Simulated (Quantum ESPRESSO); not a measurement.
# Wannier calculation, with input and output: LaS (part 1 of 2)

System: LaS (Fm-3m, 2 atoms in the cell).
Method: Kohn-Sham DFT of a periodic cell, LDA, JTH 2.0 LDA, no spin polarisation (Quantum ESPRESSO 7.5).

The structure derives from an entry of the Crystallography Open Database.

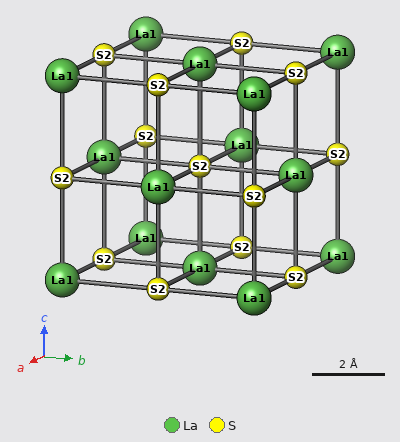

**Figure 1.** The structure (ball-and-stick view of the cell 4 times as large as that of the calculation, set on its symmetry axes, seen slightly off an axis; atoms are numbered from 1 in the order of the input).

Input file:
```
&CONTROL
  calculation = 'scf'
  prefix = 'pwscf'
  outdir = './tmp'
  pseudo_dir = './pseudo'
  tprnfor = .true.
  tstress = .true.
  disk_io = 'low'
/
&SYSTEM
  ibrav = 0
  A = 4.1394031
  nat = 2
  ntyp = 2
  ecutwfc = 50
  ecutrho = 300
  nbnd = 15
  occupations = 'smearing'
  smearing = 'fd'
  degauss = 0.00367493
/
&ELECTRONS
  conv_thr = 4d-10
  electron_maxstep = 120
  mixing_beta = 0.5
/
ATOMIC_SPECIES
La   138.9055 La.LDA_PW-JTH.UPF
S     32.0600 S.LDA_PW-JTH.UPF
CELL_PARAMETERS alat
   0.0000000000    0.7071067807    0.7071067807
   0.7071067807    0.0000000000    0.7071067807
   0.7071067807    0.7071067807    0.0000000000
ATOMIC_POSITIONS alat
La     0.0000000000    0.0000000000    0.0000000000
S      0.7071067807    0.7071067807    0.7071067807
K_POINTS automatic
6 6 6 0 0 0
```

File pw2wan.in:
```
&INPUTPP
  prefix = 'pwscf'
  outdir = './tmp'
  seedname = 'w'
  write_mmn = .true.
  write_amn = .true.
/
```

File bands.in:
```
&CONTROL
  calculation = 'bands'
  prefix = 'pwscf'
  outdir = './tmp'
  pseudo_dir = './pseudo'
  disk_io = 'low'
/
&SYSTEM
  ibrav = 0
  A = 4.1394031
  nat = 2
  ntyp = 2
  ecutwfc = 50
  ecutrho = 300
  nbnd = 23
  occupations = 'smearing'
  smearing = 'fd'
  degauss = 0.00367493
/
&ELECTRONS
  conv_thr = 1d-08
  electron_maxstep = 120
  mixing_beta = 0.5
  diago_full_acc = .true.
/
ATOMIC_SPECIES
La   138.9055 La.LDA_PW-JTH.UPF
S     32.0600 S.LDA_PW-JTH.UPF
CELL_PARAMETERS alat
   0.0000000000    0.7071067807    0.7071067807
   0.7071067807    0.0000000000    0.7071067807
   0.7071067807    0.7071067807    0.0000000000
ATOMIC_POSITIONS alat
La     0.0000000000    0.0000000000    0.0000000000
S      0.7071067807    0.7071067807    0.7071067807
K_POINTS crystal
77
  0.00000000   0.00000000   0.00000000 1
  0.04166700   0.00000000   0.04166700 1
  0.08333300   0.00000000   0.08333300 1
  0.12500000   0.00000000   0.12500000 1
  0.16666700   0.00000000   0.16666700 1
  0.20833300   0.00000000   0.20833300 1
  0.25000000   0.00000000   0.25000000 1
  0.29166700   0.00000000   0.29166700 1
  0.33333300   0.00000000   0.33333300 1
  0.37500000   0.00000000   0.37500000 1
  0.41666700   0.00000000   0.41666700 1
  0.45833300   0.00000000   0.45833300 1
  0.50000000   0.00000000   0.50000000 1
  0.50000000   0.04166700   0.54166700 1
  0.50000000   0.08333300   0.58333300 1
  0.50000000   0.12500000   0.62500000 1
  0.50000000   0.16666700   0.66666700 1
  0.50000000   0.20833300   0.70833300 1
  0.50000000   0.25000000   0.75000000 1
  0.46875000   0.28125000   0.75000000 1
  0.43750000   0.31250000   0.75000000 1
  0.40625000   0.34375000   0.75000000 1
  0.37500000   0.37500000   0.75000000 1
  0.34615400   0.34615400   0.69230800 1
  0.31730800   0.31730800   0.63461500 1
  0.28846200   0.28846200   0.57692300 1
  0.25961500   0.25961500   0.51923100 1
  0.23076900   0.23076900   0.46153800 1
  0.20192300   0.20192300   0.40384600 1
  0.17307700   0.17307700   0.34615400 1
  0.14423100   0.14423100   0.28846200 1
  0.11538500   0.11538500   0.23076900 1
  0.08653800   0.08653800   0.17307700 1
  0.05769200   0.05769200   0.11538500 1
  0.02884600   0.02884600   0.05769200 1
  0.00000000   0.00000000   0.00000000 1
  0.05000000   0.05000000   0.05000000 1
  0.10000000   0.10000000   0.10000000 1
  0.15000000   0.15000000   0.15000000 1
  0.20000000   0.20000000   0.20000000 1
  0.25000000   0.25000000   0.25000000 1
  0.30000000   0.30000000   0.30000000 1
  0.35000000   0.35000000   0.35000000 1
  0.40000000   0.40000000   0.40000000 1
  0.45000000   0.45000000   0.45000000 1
  0.50000000   0.50000000   0.50000000 1
  0.51785700   0.46428600   0.51785700 1
  0.53571400   0.42857100   0.53571400 1
  0.55357100   0.39285700   0.55357100 1
  0.57142900   0.35714300   0.57142900 1
  0.58928600   0.32142900   0.58928600 1
  0.60714300   0.28571400   0.60714300 1
  0.62500000   0.25000000   0.62500000 1
  0.59375000   0.25000000   0.65625000 1
  0.56250000   0.25000000   0.68750000 1
  0.53125000   0.25000000   0.71875000 1
  0.50000000   0.25000000   0.75000000 1
  0.50000000   0.28125000   0.71875000 1
  0.50000000   0.31250000   0.68750000 1
  0.50000000   0.34375000   0.65625000 1
  0.50000000   0.37500000   0.62500000 1
  0.50000000   0.40625000   0.59375000 1
  0.50000000   0.43750000   0.56250000 1
  0.50000000   0.46875000   0.53125000 1
  0.50000000   0.50000000   0.50000000 1
  0.48214300   0.48214300   0.53571400 1
  0.46428600   0.46428600   0.57142900 1
  0.44642900   0.44642900   0.60714300 1
  0.42857100   0.42857100   0.64285700 1
  0.41071400   0.41071400   0.67857100 1
  0.39285700   0.39285700   0.71428600 1
  0.37500000   0.37500000   0.75000000 1
  0.62500000   0.25000000   0.62500000 1
  0.59375000   0.18750000   0.59375000 1
  0.56250000   0.12500000   0.56250000 1
  0.53125000   0.06250000   0.53125000 1
  0.50000000   0.00000000   0.50000000 1
```

Machine: 1 thread of Arm Neoverse V1, 24 GiB of memory available, shared host.

Run as:
```bash
OMP_NUM_THREADS=1 pw.x -in pw.in > pw.out
OMP_NUM_THREADS=1 pw.x -in nscf.in > nscf.out
wannier90.x -pp w
OMP_NUM_THREADS=1 pw2wannier90.x -in pw2wan.in > pw2wan.out
wannier90.x w
OMP_NUM_THREADS=1 pw.x -in bands.in > bands.out
```

The program's output:
```
This program is part of the open-source Quantum ESPRESSO suite
     for quantum simulation of materials; please cite
         "P. Giannozzi et al., J. Phys.:Condens. Matter 21 395502 (2009);
         "P. Giannozzi et al., J. Phys.:Condens. Matter 29 465901 (2017);
         "P. Giannozzi et al., J. Chem. Phys. 152 154105 (2020);
          URL
     in publications or presentations arising from this work. More details at

     file La.LDA_PW-JTH.UPF: wavefunction(s)  5S 6S 5P 0P 5D 0D 4F 0F renormalized
     file S.LDA_PW-JTH.UPF: wavefunction(s)  3S 0S 3P 0P renormalized
     Message from routine setup:
     using ibrav=0 with symmetry is DISCOURAGED, use correct ibrav instead

     G-vector sticks info
     --------------------
     sticks:   dense  smooth     PW     G-vecs:    dense   smooth      PW
     Sum        1261     847    253                29627    16265    2733

     Using Slab Decomposition

     bravais-lattice index     =            0
     lattice parameter (alat)  =       7.8223  a.u.
     unit-cell volume          =     338.4502 (a.u.)^3
     number of atoms/cell      =            2
     number of atomic types    =            2
     number of electrons       =        17.00
     number of Kohn-Sham states=           15
     kinetic-energy cutoff     =      50.0000  Ry
     charge density cutoff     =     300.0000  Ry
     scf convergence threshold =      4.0E-10
     mixing beta               =       0.5000
     number of iterations used =            8  plain     mixing
     Exchange-correlation= SLA PW NOGX NOGC
                           (   1   4   0   0   0   0   0)

     celldm(1)=   7.822338  celldm(2)=   0.000000  celldm(3)=   0.000000
     celldm(4)=   0.000000  celldm(5)=   0.000000  celldm(6)=   0.000000

     crystal axes: (cart. coord. in units of alat)
               a(1) = (   0.000000   0.707107   0.707107 )
               a(2) = (   0.707107   0.000000   0.707107 )
               a(3) = (   0.707107   0.707107   0.000000 )

     reciprocal axes: (cart. coord. in units 2 pi/alat)
               b(1) = ( -0.707107  0.707107  0.707107 )
               b(2) = (  0.707107 -0.707107  0.707107 )
               b(3) = (  0.707107  0.707107 -0.707107 )

     PseudoPot. # 1 for La read from file:
     La.LDA_PW-JTH.UPF
     Pseudo is Projector augmented-wave + core cor, Zval = 11.0
     Generated using ATOMPAW code
     Shape of augmentation charge: SINC**2
     Using radial grid of 1101 points,  8 beta functions with:
                l(1) =   0
                l(2) =   0
                l(3) =   1
                l(4) =   1
                l(5) =   2
                l(6) =   2
                l(7) =   3
                l(8) =   3
     Q(r) pseudized with 0 coefficients

     PseudoPot. # 2 for S  read from file:
     S.LDA_PW-JTH.UPF
     Pseudo is Projector augmented-wave + core cor, Zval =  6.0
     Generated using ATOMPAW code
     Shape of augmentation charge: SINC**2
     Using radial grid of  999 points,  4 beta functions with:
                l(1) =   0
                l(2) =   0
                l(3) =   1
                l(4) =   1
     Q(r) pseudized with 0 coefficients

     atomic species   valence    mass     pseudopotential
     La               11.00   138.90550     La( 1.00)
     S                 6.00    32.06000     S ( 1.00)

     48 Sym. Ops., with inversion, found

   Cartesian axes

     site n.     atom                  positions (alat units)
         1        La     tau(   1) = (   0.0000000   0.0000000   0.0000000  )
         2        S      tau(   2) = (   0.7071068   0.7071068   0.7071068  )

     number of k points=    16  Fermi-Dirac smearing, width (Ry)=  0.0037
                       cart. coord. in units 2pi/alat
        k(    1) = (   0.0000000   0.0000000   0.0000000), wk =   0.0092593
        k(    2) = (   0.1178511   0.1178511  -0.1178511), wk =   0.0740741
        k(    3) = (   0.2357023   0.2357023  -0.2357023), wk =   0.0740741
        k(    4) = (  -0.3535534  -0.3535534   0.3535534), wk =   0.0370370
        k(    5) = (   0.2357023   0.0000000  -0.0000000), wk =   0.0555556
        k(    6) = (   0.3535534   0.1178511  -0.1178511), wk =   0.2222222
        k(    7) = (  -0.2357023  -0.4714045   0.4714045), wk =   0.2222222
        k(    8) = (  -0.1178511  -0.3535534   0.3535534), wk =   0.2222222
        k(    9) = (   0.0000000  -0.2357023   0.2357023), wk =   0.1111111
        k(   10) = (   0.4714045   0.0000000  -0.0000000), wk =   0.0555556
        k(   11) = (  -0.1178511  -0.5892557   0.5892557), wk =   0.2222222
        k(   12) = (  -0.0000000  -0.4714045   0.4714045), wk =   0.1111111
        k(   13) = (  -0.7071068   0.0000000   0.0000000), wk =   0.0277778
        k(   14) = (  -0.2357023  -0.4714045   0.7071068), wk =   0.2222222
        k(   15) = (  -0.1178511  -0.3535534   0.5892557), wk =   0.2222222
        k(   16) = (  -0.7071068   0.2357023   0.0000000), wk =   0.1111111

     Dense  grid:    29627 G-vectors     FFT dimensions: (  45,  45,  45)

     Smooth grid:    16265 G-vectors     FFT dimensions: (  36,  36,  36)

     Check: negative core charge=   -0.000005

     Initial potential from superposition of free atoms

     starting charge      16.9927, renormalised to      17.0000

     negative rho (up, down):  4.499E-02 0.000E+00
     Starting wfcs are   40 randomized atomic wfcs

     Self-consistent Calculation

     iteration #  1     ecut=    50.00 Ry     beta= 0.50
     Davidson diagonalization with overlap
     ethr =  1.00E-02,  avg # of iterations =  2.0

     Threshold (ethr) on eigenvalues was too large:
     Diagonalizing with lowered threshold

     Davidson diagonalization with overlap
     ethr =  2.44E-04,  avg # of iterations =  3.9

     negative rho (up, down):  5.003E-02 0.000E+00

     total energy              =    -509.47915910 Ry
     estimated scf accuracy    <       0.04454134 Ry

     iteration #  2     ecut=    50.00 Ry     beta= 0.50
     Davidson diagonalization with overlap
     ethr =  2.62E-04,  avg # of iterations =  2.9

     negative rho (up, down):  5.144E-02 0.000E+00

     total energy              =    -509.48997629 Ry
     estimated scf accuracy    <       0.00417501 Ry

     iteration #  3     ecut=    50.00 Ry     beta= 0.50
     Davidson diagonalization with overlap
     ethr =  2.46E-05,  avg # of iterations =  4.2

     negative rho (up, down):  5.275E-02 0.000E+00

     total energy              =    -509.49026668 Ry
     estimated scf accuracy    <       0.00077356 Ry

     iteration #  4     ecut=    50.00 Ry     beta= 0.50
     Davidson diagonalization with overlap
     ethr =  4.55E-06,  avg # of iterations =  6.2

     negative rho (up, down):  5.297E-02 0.000E+00

     total energy              =    -509.49029065 Ry
     estimated scf accuracy    <       0.00034830 Ry

     iteration #  5     ecut=    50.00 Ry     beta= 0.50
     Davidson diagonalization with overlap
     ethr =  2.05E-06,  avg # of iterations =  5.1

     negative rho (up, down):  5.292E-02 0.000E+00

     total energy              =    -509.49039933 Ry
     estimated scf accuracy    <       0.00024897 Ry

     iteration #  6     ecut=    50.00 Ry     beta= 0.50
     Davidson diagonalization with overlap
     ethr =  1.46E-06,  avg # of iterations =  3.4

     negative rho (up, down):  5.286E-02 0.000E+00

     total energy              =    -509.49045426 Ry
     estimated scf accuracy    <       0.00000014 Ry

     iteration #  7     ecut=    50.00 Ry     beta= 0.50
     Davidson diagonalization with overlap
     ethr =  8.13E-10,  avg # of iterations =  7.6

     negative rho (up, down):  5.287E-02 0.000E+00

     total energy              =    -509.49045727 Ry
     estimated scf accuracy    <       0.00000424 Ry

     iteration #  8     ecut=    50.00 Ry     beta= 0.50
     Davidson diagonalization with overlap
     ethr =  8.13E-10,  avg # of iterations =  5.4

     negative rho (up, down):  5.287E-02 0.000E+00

     total energy              =    -509.49045729 Ry
     estimated scf accuracy    <       0.00000082 Ry

     iteration #  9     ecut=    50.00 Ry     beta= 0.50
     Davidson diagonalization with overlap
     ethr =  8.13E-10,  avg # of iterations =  4.2

     negative rho (up, down):  5.287E-02 0.000E+00

     total energy              =    -509.49045728 Ry
     estimated scf accuracy    <       0.00000013 Ry

     iteration # 10     ecut=    50.00 Ry     beta= 0.50
     Davidson diagonalization with overlap
     ethr =  7.92E-10,  avg # of iterations =  3.8

     negative rho (up, down):  5.287E-02 0.000E+00

     End of self-consistent calculation

          k = 0.0000 0.0000 0.0000 (  1989 PWs)   bands (ev):

   -21.4788  -4.9270  -4.9270  -4.9270  -2.2203   8.3974   8.3974   8.3974
    11.7625  11.7625  11.7625  12.7459  12.7459  12.8977  13.0312

          k = 0.1179 0.1179-0.1179 (  2022 PWs)   bands (ev):

   -21.4597  -5.3267  -4.9419  -4.9419  -1.7530   7.5635   7.8951   7.8951
    11.7087  12.1370  12.1370  13.1740  13.1741  13.2428  13.6058

          k = 0.2357 0.2357-0.2357 (  2006 PWs)   bands (ev):

   -21.4211  -5.9178  -4.9712  -4.9712  -1.0086   6.3557   7.1769   7.1769
    12.1433  12.8347  12.8347  13.3779  13.3779  13.4903  13.6137

          k =-0.3536-0.3536 0.3536 (  2036 PWs)   bands (ev):

   -21.4016  -6.1596  -4.9856  -4.9856  -0.6774   5.8499   6.8926   6.8926
    12.6906  13.0619  13.0619  13.4116  13.4116  13.5400  13.6177

          k = 0.2357 0.0000-0.0000 (  2017 PWs)   bands (ev):

   -21.4535  -5.3049  -4.9982  -4.9982  -1.7278   7.0369   8.2586   8.2586
    10.9779  12.5766  12.5767  12.9024  13.0056  13.2571  13.7042

          k = 0.3536 0.1179-0.1179 (  2020 PWs)   bands (ev):

   -21.4217  -5.7032  -5.0481  -5.0407  -1.3452   6.5919   7.6529   7.8102
    11.0422  12.9746  13.0474  13.2326  13.2698  13.4553  13.6105

          k =-0.2357-0.4714 0.4714 (  2018 PWs)   bands (ev):

   -21.3959  -5.9957  -5.1190  -5.0427  -1.0182   6.3556   7.1870   7.2104
    12.0147  13.0049  13.1131  13.3299  13.3733  13.5309  13.5777

          k =-0.1179-0.3536 0.3536 (  2020 PWs)   bands (ev):

   -21.4022  -5.9471  -5.1615  -4.9872  -0.9928   6.2340   6.9869   7.5575
    12.2930  12.8433  12.9824  13.2768  13.4091  13.5207  13.5689

          k = 0.0000-0.2357 0.2357 (  2023 PWs)   bands (ev):

   -21.4342  -5.6309  -5.0801  -4.9363  -1.3383   6.7178   7.2641   8.0341
    11.7211  12.3019  12.9593  13.0491  13.3801  13.4185  13.5858

          k = 0.4714 0.0000-0.0000 (  2016 PWs)   bands (ev):

   -21.4034  -5.6210  -5.1380  -5.1380  -1.7211   7.0169   8.2581   8.2581
    10.0521  13.1643  13.1695  13.2572  13.2572  13.4774  13.8340

          k =-0.1179-0.5893 0.5893 (  2028 PWs)   bands (ev):

   -21.3844  -5.6687  -5.3025  -5.1532  -1.7161   7.4733   7.7938   7.9272
    10.4835  13.1656  13.2043  13.3245  13.3469  13.5202  13.6064

          k =-0.0000-0.4714 0.4714 (  2015 PWs)   bands (ev):

   -21.3838  -5.7351  -5.4361  -5.0793  -1.3323   6.7564   7.3191   7.8461
    11.8551  12.8029  13.0535  13.2834  13.3857  13.5294  13.5506

          k =-0.7071 0.0000 0.0000 (  2044 PWs)   bands (ev):
```

Timing: the Quantum ESPRESSO run behind this (2 atoms in its input) took 4.7 min of wall time on one thread of Arm Neoverse V1. The machine was shared with other jobs, which can slow a run.
